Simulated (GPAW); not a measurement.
# GaN with and without local fields

GaN, cubic, space group F4̄3m (No. 216), with a = 4.507 Å. The run used LDA in GPAW, with local fields in the random-phase approximation (RPA), on a mesh of 18 × 18 × 18 k-points, with Lorentzian lines of 0.20 eV full width, widened afterwards by a Gaussian of 0.32 eV to dampen the ripples of the k-mesh.

The dashed curve comes from the same bands and matrix elements, but takes the inner field as uniform.

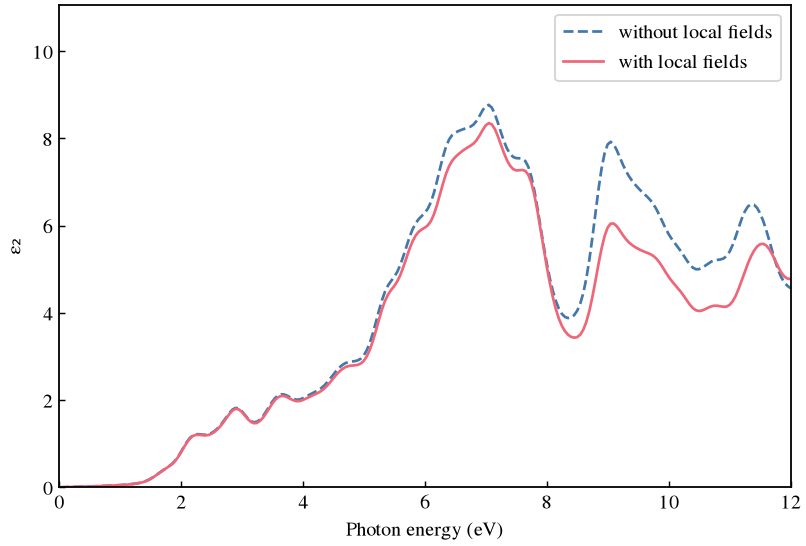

Local fields take the electrons' dielectric constant ε∞ from 6.11 to 5.82, a change of −4.7 %. Over the range shown they shrink the area under ε₂ by 10 %. The tallest peak of ε₂ stays near 7.1 eV while its height goes from 8.77 to 8.35.

Small bumps, above all near the onset, can be left over from the k-mesh. Excitons are missing, so measured absorption is stronger near its onset. Since LDA tends to underestimate gaps, a measured spectrum probably starts at higher energy, and what the run absorbs below the true gap is an error of the functional.

Unless a measurement is named, the values are calculated.

Measured cost of this study's runs, whether or not they are used above (GPAW, LDA, GaN, 2 atoms, cutoff 450 eV), all on 1 thread of Arm Neoverse V2, shared host:

| run | k-mesh | local-field cutoff | wall time |
| --- | --- | --- | --- |
| SCF | 9×9×9 | – | 2.8 s |
| states at fixed density | 18×18×18 | – | 21 s |
| dielectric function | 18×18×18 | 60 eV | 4.1 s |

Each time is that of one step. Some steps read the files of earlier runs, which need not all be listed here.
